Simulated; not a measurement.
# Electron bands of InSe, by element

Two layers of InSe, a = 4.000 Å in the plane. Computed with LDA and spin–orbit coupling (a plane-wave cutoff of 420 eV and 12 × 12 × 1 k-points). The size of the dots shows how much of each state lies on each element, as shares of the weight projected on atoms.

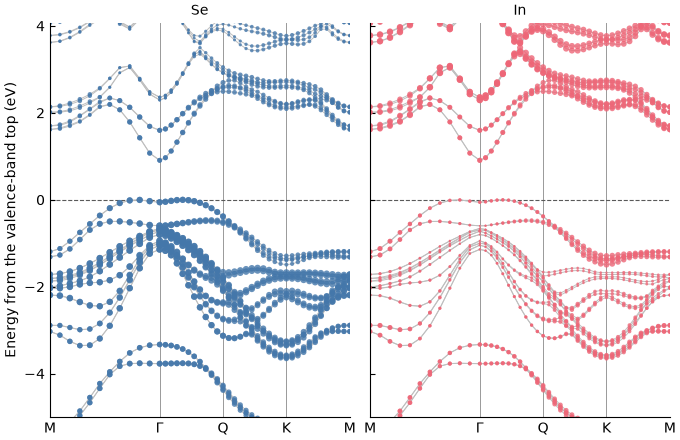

At the valence-band top, between Γ and Q (about 36 % of the way from Γ), 78 % of the weight lies on Se and 22 % on In. At the conduction-band bottom, at Γ, 52 % of the weight lies on In and 48 % on Se. On the lines shown, the highest filled state is between Γ and Q (about 36 % of the way from Γ), the lowest empty one at Γ. The gap between them is 0.91 eV and indirect; the smallest vertical gap is 0.96 eV, at Γ. Another maximum, between Γ and M (about 18 % of the way from Γ), lies only 2 meV lower. Gaps from LDA tend to fall short of measured ones, often by a third or more.

Measured cost: 6.9 min on 4 threads of Arm Neoverse V2, shared host (SCF, fields at the nuclei and bands, LDA+D3(BJ), spin-orbit, InSe, 8 atoms, k-mesh 12×12×1, cutoff 420 eV).
